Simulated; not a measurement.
# ε₂ of CdI₂ by LDA, PBE and r²SCAN

CdI₂, trigonal, space group P3̄m1 (No. 164); a = 4.244 Å and c = 6.859 Å. The same cell was run with LDA, PBE and r²SCAN on 9 × 9 × 4 k-points, from independent transitions between the bands. The plot shows ε₂ for a field across the optic axis.

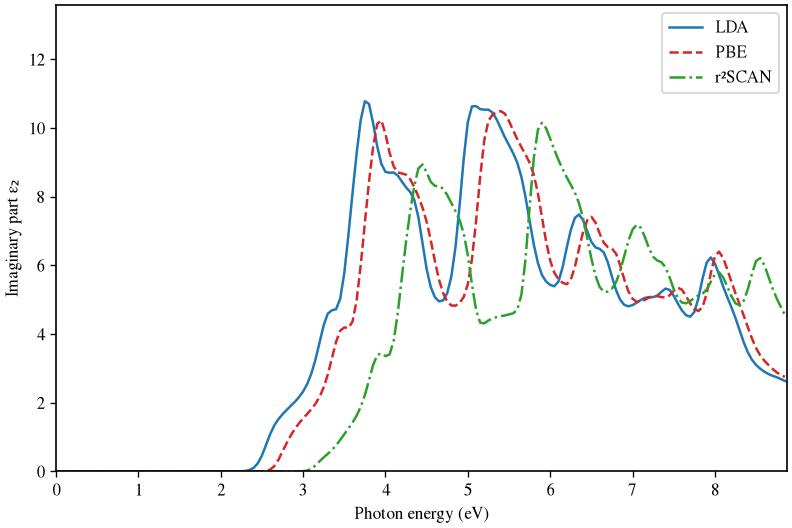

| functional | smallest vertical gap (eV) | ε∞, field across the optic axis | one peak of ε₂ (eV) |
| --- | --- | --- | --- |
| LDA | 2.36 | 6.47 | 3.8 |
| PBE | 2.63 | 6.09 | 3.9 |
| r²SCAN | 3.15 | 5.35 | 4.4 |

r²SCAN opens the widest vertical gap, 3.15 eV, 0.79 eV more than LDA, and has the lowest ε∞. Small bumps can be left over from the k-mesh. Excitons are missing, so measured absorption is stronger near its onset. Local fields are left out. These functionals as a rule give too small a gap, while the missing spin–orbit coupling, sizeable for I, as a rule widens it.

Unless a measurement is named, the values are calculated.

Wall times of the underlying runs (SCF and optical response, CdI2, 3 atoms, k-mesh 6×6×4, dense mesh 9×9×4), all on 4 threads of Arm Neoverse V1, shared host:

| level | cutoff | wall time |
| --- | --- | --- |
| PBE | 420 eV | 88 s |
| LDA | 420 eV | 90 s |
| r2SCAN | 500 eV | 2.1 min |
